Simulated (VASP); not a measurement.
# Density of states of Sn₄Pd

Sn₄Pd, orthorhombic, space group Ccce (No. 68); a = 6.476 Å, b = 11.572 Å and c = 6.335 Å. Computed with PBE-D3(BJ) in VASP (5 × 5 × 5 k-points). The cell was relaxed with PBE-D3(BJ). Zero is the Fermi level.

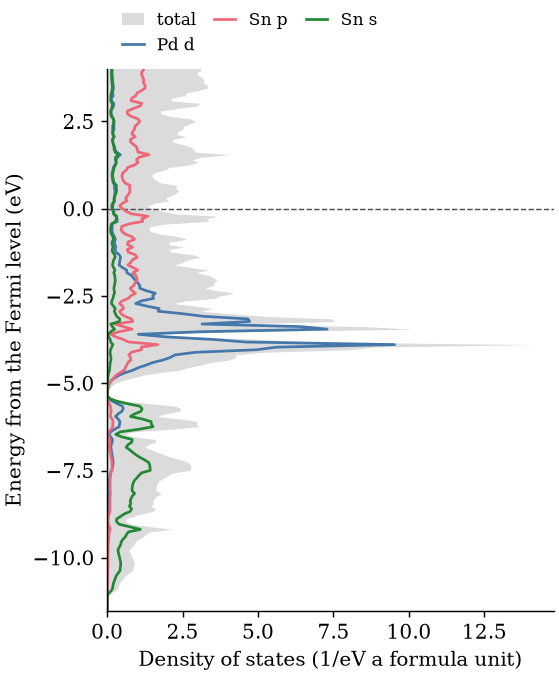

At the Fermi level there are 1.5 states per eV and formula unit. From about −5.2 eV up to zero the filled states follow one another without a break and hold 18 electrons a formula unit; taken together they are mainly Pd d (about 45 %). The uppermost eV alone is mainly Sn p (about 35 %). Below them, between −11.0 and −5.4 eV, lie states for 8 electrons: mainly Sn s (about 50 %). The run's other 40 electrons a formula unit lie deeper. The curves by orbital and the shares of the total count only what lies inside spheres round the atoms; the rest lies between them. No spin–orbit coupling is included, which for Sn changes the states noticeably. Sn₄Pd is reported in other crystal structures too.

Measured cost: 41 s on 8 MPI ranks of Intel Xeon 6975P-C (Granite Rapids), shared host (VASP, SCF and DOS, PBE+D3(BJ), Sn4Pd, 10 atoms, k-mesh 5×5×5, cutoff 400 eV).
